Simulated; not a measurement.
# ε₂ of GaN by r²SCAN, LDA and PBE

GaN, hexagonal, space group P6₃mc (No. 186), with a = 3.197 Å and c = 5.207 Å. The same cell was run with r²SCAN, LDA and PBE on 12 × 12 × 7 k-points with the bands interpolated in between, from independent transitions between the bands. The plot shows ε₂ for a field along the optic axis.

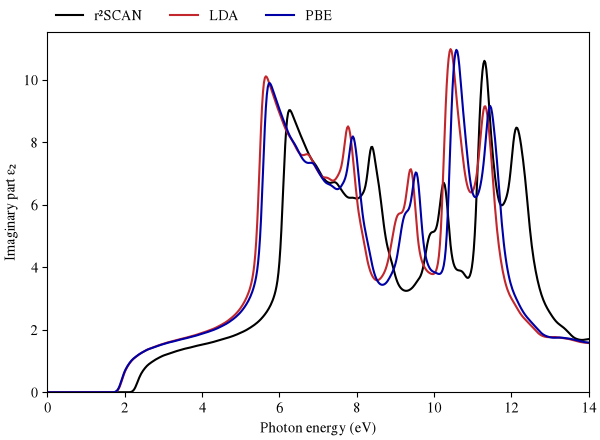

| functional | smallest vertical gap (eV) | ε∞, field along the optic axis |
| --- | --- | --- |
| r²SCAN | 2.26 | 5.52 |
| LDA | 1.86 | 6.24 |
| PBE | 1.85 | 6.14 |

r²SCAN opens the widest vertical gap, 2.26 eV, 0.41 eV more than PBE, and has the lowest ε∞. The attraction between electron and hole is left out; it would move strength to lower energies. Local fields are left out. All of these functionals as a rule give too small a gap.

Values given without a source come from calculations.

Wall times of the underlying runs (SCF, optical response and bands, GaN, 4 atoms, k-mesh 8×8×5, dense mesh 12×12×7), all on 4 threads of Intel Xeon at 2.50GHz (Skylake/Cascade Lake), shared host:

| level | cutoff | wall time |
| --- | --- | --- |
| LDA | 420 eV | 37 s |
| r2SCAN | 500 eV | 57 s |
| PBE | 420 eV | 37 s |
